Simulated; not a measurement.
Single-point calculation of Ti₃₆O₁₈F (part 1 of 3)

System: Ti₃₆O₁₈F (defect cell, 55 atoms in the cell).
Method: DFT PBE, scalar-relativistic, plane waves, PAW, spin-polarised.

The structure derives from an entry of the Crystallography Open Database.

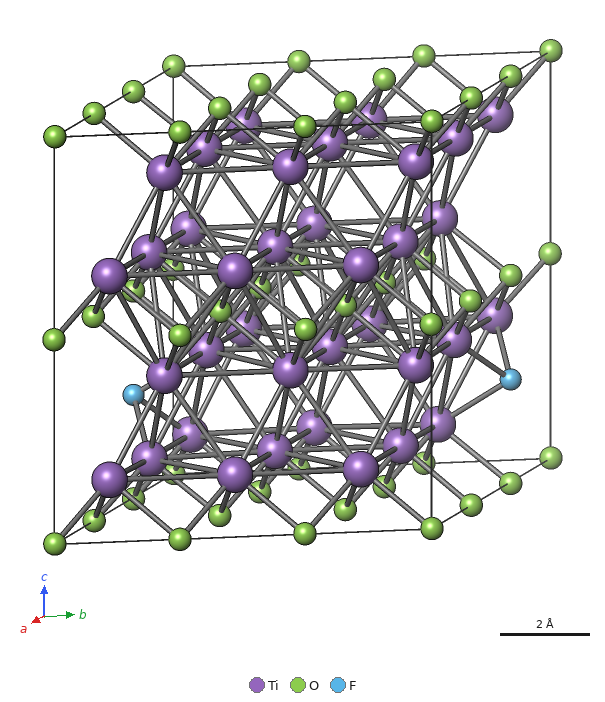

Figure 1. The input geometry (ball-and-stick view of the cell of the calculation, seen slightly off an axis). An atom can appear more than once, as a periodic image.

### Input file
```yaml
crystal:
  lattice:
    - [8.7582, 0.0, 0.0]
    - [-4.3791, 7.584824, 0.0]
    - [0.0, 0.0, 9.426]
  atoms:
    - { symbol: Ti, position: [0.2189996658, 0.114445718, 0.1303349513] }
    - { symbol: Ti, position: [0.222235508, 0.1112290331, 0.6360822967] }
    - { symbol: Ti, position: [0.2218307567, 0.4438825651, 0.1352900029] }
    - { symbol: Ti, position: [0.2221981284, 0.444051856, 0.6355371041] }
    - { symbol: Ti, position: [0.219008942, 0.7704803738, 0.1303377995] }
    - { symbol: Ti, position: [0.2222367722, 0.7769327672, 0.6360986818] }
    - { symbol: Ti, position: [0.5629871291, 0.114472539, 0.1303363726] }
    - { symbol: Ti, position: [0.5565374278, 0.1112389324, 0.6360820378] }
    - { symbol: Ti, position: [0.5557268894, 0.4439224424, 0.1360295021] }
    - { symbol: Ti, position: [0.5561890669, 0.4448297685, 0.637320367] }
    - { symbol: Ti, position: [0.5557372505, 0.7777408322, 0.1360224283] }
    - { symbol: Ti, position: [0.5561830707, 0.7772736669, 0.6373383889] }
    - { symbol: Ti, position: [0.8895686218, 0.1116166112, 0.1353046283] }
    - { symbol: Ti, position: [0.8893958336, 0.1112798918, 0.6355520727] }
    - { symbol: Ti, position: [0.889578051, 0.4438926775, 0.1353081889] }
    - { symbol: Ti, position: [0.8894113074, 0.4440523183, 0.6355509726] }
    - { symbol: Ti, position: [0.8895494175, 0.7777241326, 0.1360273569] }
    - { symbol: Ti, position: [0.8886419049, 0.7772900933, 0.6373305984] }
    - { symbol: Ti, position: [0.1116101106, 0.2218774436, 0.3672712626] }
    - { symbol: Ti, position: [0.1111355969, 0.2223031427, 0.8660285366] }
    - { symbol: Ti, position: [0.1116020906, 0.5556736891, 0.3672681798] }
    - { symbol: Ti, position: [0.1111444764, 0.5547604598, 0.8660170774] }
    - { symbol: Ti, position: [0.1043341554, 0.8851488602, 0.3730531618], spin: 0.2 }
    - { symbol: Ti, position: [0.1108268304, 0.8883818962, 0.8672551552] }
    - { symbol: Ti, position: [0.4483379881, 0.229117241, 0.3730457732], spin: 0.2 }
    - { symbol: Ti, position: [0.445077533, 0.2226340318, 0.8672563522] }
    - { symbol: Ti, position: [0.4454867793, 0.5557118837, 0.367972234] }
    - { symbol: Ti, position: [0.4451295164, 0.5555200194, 0.867792884] }
    - { symbol: Ti, position: [0.4483410291, 0.8851527605, 0.3730401089], spin: 0.2 }
    - { symbol: Ti, position: [0.4450671809, 0.8883730619, 0.8672457787] }
    - { symbol: Ti, position: [0.7778142882, 0.2218645164, 0.3672775242] }
    - { symbol: Ti, position: [0.7786697367, 0.2223028076, 0.8660268713] }
    - { symbol: Ti, position: [0.7777773991, 0.5557173372, 0.3679811294] }
    - { symbol: Ti, position: [0.7779514798, 0.5555410583, 0.8677748897] }
    - { symbol: Ti, position: [0.7777700551, 0.8879966669, 0.3679715] }
    - { symbol: Ti, position: [0.7779367608, 0.8883317769, 0.8677761762] }
    - { symbol: O, position: [-0.0005238424, 0.0011180132, 0.0009991081] }
    - { symbol: O, position: [-0.001881112, -0.0015191035, 0.5023377842] }
    - { symbol: O, position: [0.0003134082, 0.3331270767, -0.000110713] }
    - { symbol: O, position: [0.0003511998, 0.3331378461, 0.5006925717] }
    - { symbol: O, position: [-0.0005256003, 0.6642854549, 0.0009917336] }
    - { symbol: O, position: [-0.0018783195, 0.6655803922, 0.5023423885] }
    - { symbol: O, position: [0.3336646602, -0.000203578, -0.0035579082] }
    - { symbol: O, position: [0.333650253, -0.0002246597, 0.5069498554], spin: 0.2 }
    - { symbol: O, position: [0.3323241414, 0.333975012, 0.000992318] }
    - { symbol: O, position: [0.3350015145, 0.3353495306, 0.5023242377] }
    - { symbol: O, position: [0.3323167564, 0.6642858493, 0.0009888466] }
    - { symbol: O, position: [0.3350120817, 0.6656043748, 0.5023283507] }
    - { symbol: O, position: [0.6691795232, 0.0011305763, 0.0009845114] }
    - { symbol: O, position: [0.6678868935, -0.0015351482, 0.5023370895] }
    - { symbol: O, position: [0.669184524, 0.3339884807, 0.0009842375] }
    - { symbol: O, position: [0.6678895958, 0.3353481435, 0.5023361349] }
    - { symbol: O, position: [0.6670153213, 0.6664667292, 0.0026157746] }
    - { symbol: O, position: [0.6669981792, 0.6664695243, 0.5034122493] }
    - { symbol: F, position: [0.3336478493, -0.0002114697, 0.2517498301], spin: 0.2 }
magnetization:
  spin_polarized: true
basis:
  ecutwfc: 420
  fft_grid_basis: typed
kpoints:
  mp_grid: { grid: [3, 3, 1] }
hamiltonian:
  xc: pbe
  pseudopotentials: { kind: paw }
scf:
  occupations: { method: gaussian, width: 0.05 }
output:
  forces: true
  stress: false
  eigenvalues: true
  bader: true
  write_density: true
  volumetric_format: npy
  populations: true
```

Launch command:
```bash
dft run input.yaml --threads 8 --pin off --max-ram 16384MiB --backend cpu --events-out ev --progress --plain --runs-dir out
```

### Log
```
Engine: dft, aarch64-unknown-linux-gnu
Pseudopotentials: kind: paw
Pseudopotential: Ti, paw, valence charge 12, recommended cutoff 420 eV (normal), Ti.paw
Pseudopotential: O, paw, valence charge 6, recommended cutoff 420 eV (normal), O.paw
Pseudopotential: F, paw, valence charge 7, recommended cutoff 420 eV (normal), F.paw
Functional definition: PBE
  parameter kappa = 0.804
  parameter beta = 0.06672455060314922
  exchange = pbe_x(kappa = kappa, mu = beta*pi^2/3)
  correlation = pbe_c(beta = beta)
Crystal: 55 atoms, lattice volume = 626.164 Å³
Basis set: ecut = 420 eV, 12253 PW (Γ), exchange–correlation on 120×120×128 points (8 copies of the dense FFT grid, shifted against one another)
Bands: 329, of which v1, the nominal top of the filled ones, is band 274 counted from 1 (273 counted from 0)
Symmetry: 1 space group operations
Space group: P1 (ITA 1), of the structure as read, at distance tolerance 8.6e-5 Å
Magnetic group: BNS 1.1 (UNI 1), of the structure as read, at distance tolerance 8.6e-5 Å
k-points: 5 of 9 (time reversal used)
Non-local potential: Ti, projectors of the file, l = 0: 3, l = 1: 2, l = 2: 3, l = 3: 1
Non-local potential: O, projectors of the file, l = 0: 2, l = 1: 2, l = 2: 1
Non-local potential: F, projectors of the file, l = 0: 2, l = 1: 2, l = 2: 1
PAW form: soft (Blöchl's): semilocal exchange-correlation on the pseudo side does not see the compensation charge
PAW one-centre angular grid: Ti, 590 points (default); XC on 64 Gauss nodes
PAW one-centre angular grid: O, 110 points (default); XC on 64 Gauss nodes
PAW one-centre angular grid: F, 110 points (default); XC on 64 Gauss nodes
Initial density: superposition of atomic densities (chi_scale 0.1, normalization cell, long waves kept (reshape's long-wave potential 0.70 eV rms))
Starting moments: Σ|m| = 1 μB on 5 of 55 sites
Initial wavefunctions: pseudopotential atomic-orbital guess
Functional: x = pbe(κ = 0.804, μ = 0.2195149727645171), c = pbe(β = 0.06672455060314922)
SCF iter   1: F=—  HF=-101143.690525 eV  |F-HF|=—  |Δ(HF+E_count)|=         —  Δρ=1.16e-1 (↑1.16e-1 ↓1.13e-1)  dr2=9.62e2  dr2_m=8.27e-2  M=0.193 μB ∫|m|=0.370 μB  β_m=0.30  ethr=3.10e-3  ⟨swp⟩=5.0  Hψ=12831  notcnv=0
Mixer restart at iter 1: flushing history
preconditioner: auto → Kerker (q_TF=auto, 2.668 Å⁻¹)  [metal: Δε(μ)=0.013 eV  Ē_g=6.638 eV  σ=0.050 eV  W_gap=0.14  n_scr=212 (ndim 8)  ℏωp=23.9 eV  f_vac=0.000  D(μ)=37.46/eV (n_scr^D=386)]
spin=Collinear: Kerker preconditioning applied to the charge; magnetization (m = ρ↑ − ρ↓) channel mixes plain (no charge-response kernel on spin).
SCF iter   2: F=—  HF=-101095.328782 eV  |F-HF|=—  |Δ(HF+E_count)|=    4.84e1  Δρ=3.98e-2 (↑3.98e-2 ↓3.70e-2)  dr2=2.09e2  dr2_m=6.12e-2  M=0.080 μB ∫|m|=0.195 μB  β_m=0.36  ethr=3.10e-3  ⟨swp⟩=4.4  Hψ=7841  notcnv=0  defer=422
SCF iter   3: F=—  HF=-101074.345734 eV  |F-HF|=—  |Δ(HF+E_count)|=    2.10e1  Δρ=2.54e-2 (↑2.54e-2 ↓2.53e-2)  dr2=8.24e1  dr2_m=2.34e-2  M=0.017 μB ∫|m|=0.124 μB  β_m=0.51  ethr=3.10e-3  ⟨swp⟩=4.1  Hψ=5333  notcnv=0  defer=476
SCF iter   4: F=—  HF=-101064.062756 eV  |F-HF|=—  |Δ(HF+E_count)|=    1.03e1  Δρ=1.82e-2 (↑1.81e-2 ↓1.82e-2)  dr2=2.31e1  dr2_m=4.18e-4  M=-0.004 μB ∫|m|=0.045 μB  β_m=0.48  ethr=3.10e-3  ⟨swp⟩=4.1  Hψ=6441  notcnv=0  defer=452
SCF iter   5: F=—  HF=-101061.048285 eV  |F-HF|=—  |Δ(HF+E_count)|=    3.01e0  Δρ=9.07e-3 (↑9.07e-3 ↓8.94e-3)  dr2=3.40e0  dr2_m=1.32e-3  M=-0.009 μB ∫|m|=0.055 μB  β_m=0.51  ethr=3.10e-3  ⟨swp⟩=4.0  Hψ=5798  notcnv=0  defer=490
SCF iter   6: F=—  HF=-101060.920818 eV  |F-HF|=—  |Δ(HF+E_count)|=   1.27e-1  Δρ=4.74e-3 (↑4.74e-3 ↓4.68e-3)  dr2=8.89e-1  dr2_m=5.50e-4  M=-0.004 μB ∫|m|=0.030 μB  β_m=0.52  ethr=6.22e-4  ⟨swp⟩=3.6  Hψ=4589  notcnv=0  defer=489
SCF iter   7: F=—  HF=-101060.819000 eV  |F-HF|=—  |Δ(HF+E_count)|=   1.02e-1  Δρ=2.22e-3 (↑2.20e-3 ↓2.22e-3)  dr2=1.85e-1  dr2_m=1.53e-4  M=-0.002 μB ∫|m|=0.013 μB  β_m=0.60  ethr=1.63e-4  ⟨swp⟩=3.4  Hψ=4003  notcnv=0  defer=488
SCF iter   8: F=—  HF=-101060.826638 eV  |F-HF|=—  |Δ(HF+E_count)|=   7.64e-3  Δρ=1.28e-3 (↑1.25e-3 ↓1.28e-3)  dr2=7.78e-2  dr2_m=2.45e-5  M=-0.001 μB ∫|m|=0.007 μB  β_m=0.55  ethr=3.38e-5  ⟨swp⟩=3.4  Hψ=4692  notcnv=0  defer=488
SCF iter   9: F=—  HF=-101060.830632 eV  |F-HF|=—  |Δ(HF+E_count)|=   3.99e-3  Δρ=4.55e-4 (↑4.50e-4 ↓4.55e-4)  dr2=5.69e-3  dr2_m=1.82e-6  M=-0.000 μB ∫|m|=0.004 μB  β_m=0.63  ethr=1.42e-5  ⟨swp⟩=2.9  Hψ=5043  notcnv=0  defer=489
SCF iter  10: F=—  HF=-101060.830588 eV  |F-HF|=—  |Δ(HF+E_count)|=   4.41e-5  Δρ=2.87e-4 (↑2.87e-4 ↓2.87e-4)  dr2=3.24e-3  dr2_m=2.87e-7  M=-0.000 μB ∫|m|=0.002 μB  β_m=0.62  ethr=1.04e-6  ⟨swp⟩=2.1  Hψ=4647  notcnv=0  defer=488
SCF iter  11: F=—  HF=-101060.830391 eV  |F-HF|=—  |Δ(HF+E_count)|=   1.97e-4  Δρ=1.71e-4 (↑1.71e-4 ↓1.71e-4)  dr2=1.34e-3  dr2_m=5.59e-8  M=-0.000 μB ∫|m|=0.001 μB  β_m=0.58  ethr=5.93e-7  ⟨swp⟩=2.9  Hψ=4788  notcnv=0  defer=489
SCF iter  12: F=—  HF=-101060.830271 eV  |F-HF|=—  |Δ(HF+E_count)|=   1.20e-4  Δρ=6.77e-5 (↑6.64e-5 ↓6.77e-5)  dr2=1.70e-4  dr2_m=1.72e-8  M=-0.000 μB ∫|m|=0.001 μB  β_m=0.66  ethr=2.45e-7  ⟨swp⟩=2.0  Hψ=3750  notcnv=0  defer=488
SCF iter  13: F=—  HF=-101060.830341 eV  |F-HF|=—  |Δ(HF+E_count)|=   7.00e-5  Δρ=3.85e-5 (↑3.85e-5 ↓3.79e-5)  dr2=8.18e-5  dr2_m=3.27e-9  M=-0.000 μB ∫|m|=0.001 μB  β_m=0.66  ethr=3.10e-8  ⟨swp⟩=2.0  Hψ=4584  notcnv=0  defer=488
SCF iter  14: F=—  HF=-101060.830522 eV  |F-HF|=—  |Δ(HF+E_count)|=   1.81e-4  Δρ=3.62e-5 (↑3.55e-5 ↓3.62e-5)  dr2=6.52e-5  dr2_m=4.15e-9  M=-0.000 μB ∫|m|=0.000 μB  β_m=0.53  ethr=1.49e-8  ⟨swp⟩=2.2  Hψ=4398  notcnv=0  defer=488
SCF iter  15: F=—  HF=-101060.830518 eV  |F-HF|=—  |Δ(HF+E_count)|=   4.24e-6  Δρ=1.23e-5 (↑1.23e-5 ↓1.23e-5)  dr2=7.95e-6  dr2_m=1.84e-9  M=-0.000 μB ∫|m|=0.000 μB  β_m=0.55  ethr=1.19e-8  ⟨swp⟩=2.0  Hψ=3807  notcnv=0  defer=488
SCF iter  16: F=—  HF=-101060.830518 eV  |F-HF|=—  |Δ(HF+E_count)|=   4.52e-8  Δρ=7.64e-6 (↑7.37e-6 ↓7.64e-6)  dr2=2.42e-6  dr2_m=7.30e-10  M=-0.000 μB ∫|m|=0.000 μB  β_m=0.62  ethr=1.45e-9  ⟨swp⟩=2.0  Hψ=3799  notcnv=0  defer=488
SCF iter  17: F=—  HF=-101060.830518 eV  |F-HF|=—  |Δ(HF+E_count)|=   5.73e-7  Δρ=3.00e-6 (↑2.99e-6 ↓3.00e-6)  dr2=4.69e-7  dr2_m=8.86e-11  M=-0.000 μB ∫|m|=0.000 μB  β_m=0.75  ethr=4.42e-10  ⟨swp⟩=2.0  Hψ=3871  notcnv=0  defer=488
SCF iter  18: F=—  HF=-101060.830518 eV  |F-HF|=—  |Δ(HF+E_count)|=   3.41e-8  Δρ=2.42e-6 (↑2.42e-6 ↓2.40e-6)  dr2=2.46e-7  dr2_m=1.22e-11  M=-0.000 μB ∫|m|=0.000 μB  β_m=0.66  ethr=8.56e-11  ⟨swp⟩=2.0  Hψ=4596  notcnv=0  defer=488
SCF iter  19: F=—  HF=-101060.830518 eV  |F-HF|=—  |Δ(HF+E_count)|=   1.92e-8  Δρ=1.50e-6 (↑1.50e-6 ↓1.50e-6)  dr2=1.20e-7  dr2_m=2.17e-12  M=-0.000 μB ∫|m|=0.000 μB  β_m=0.59  ethr=4.50e-11  ⟨swp⟩=2.0  Hψ=4040  notcnv=0  defer=488
SCF iter  20: F=-101060.830518 eV  HF=-101060.830518 eV  |F-HF|=1.86e-8  |Δ(HF+E_count)|=   8.72e-9  Δρ=6.12e-7 (↑6.12e-7 ↓6.09e-7)  dr2=2.14e-8  dr2_m=8.86e-13  M=-0.000 μB ∫|m|=0.000 μB  ethr=1.83e-11  ⟨swp⟩=18.0  Hψ=16681  notcnv=0
SCF 1 converged in 20 iterations: F = -101060.830518 eV  dr2 = 2.14e-8
  greatest PAW one-centre occupation: 0.999 electrons in one spin orbital (limit 2), on the Ti atom at site 13 (counted from 0), in its partial waves of l = 0
```

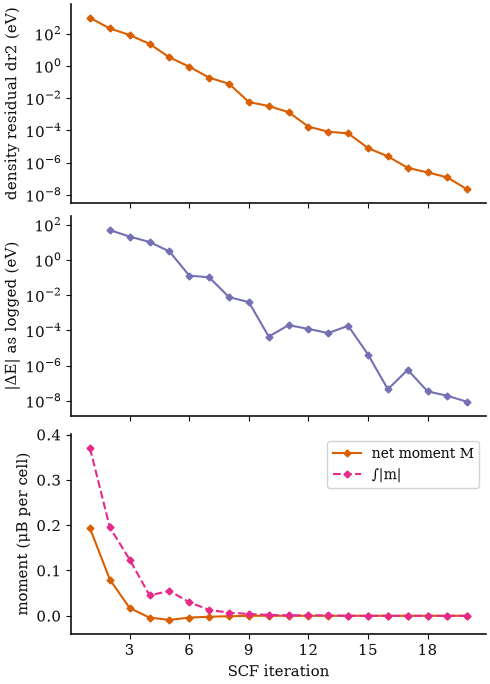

Figure 2. Convergence of the self-consistent field: density residual dr2, size of the energy change and magnetic moment against the SCF iteration. The residual falls at every step. The net moment goes from 0.2 to 0.0 μB per cell, and ∫|m| falls to zero.

The run behind this (55 atoms in its input) took 4.3 min of wall time on 8 threads of Arm Neoverse V2, with a peak memory of 7.5 GiB. The host was shared, and the program was a development build.
